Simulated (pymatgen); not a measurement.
# What a change of the lattice constants does to the lines of Sr₂CoO₄

Sr₂CoO₄ (space group P1, No. 1), with a = 5.518 Å, b = 6.798 Å, c = 10.346 Å, α = 102.9°, β = 90.1° and γ = 90.0° (computed by DFT). Kinematic patterns for X-rays of 0.1173 Å, computed for this cell and for copies with all axes scaled by +0.5 % and +2.0 %.

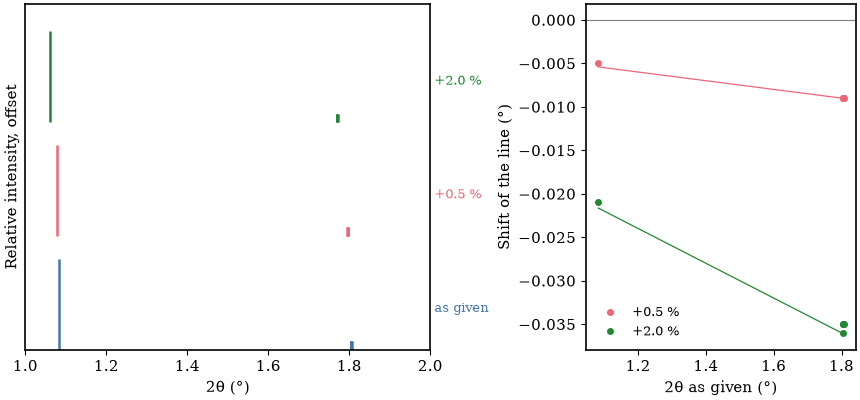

When every axis grows by 2.0 %, (011̄) at 1.08° moves by −0.02° and (102) at 1.81° by −0.04°. Differentiating Bragg's law gives Δ(2θ) = −2 tan θ · Δd/d (the curves on the right), so the same strain shifts lines at high angles most. That's why lattice constants are best taken from them. The run says nothing on whether this crystal structure is the stable one.

What the underlying runs cost (pymatgen, X-ray powder pattern, Sr2CoO4): 3 runs, 1.2 s each, on 1 thread of Arm Neoverse V2, shared host.
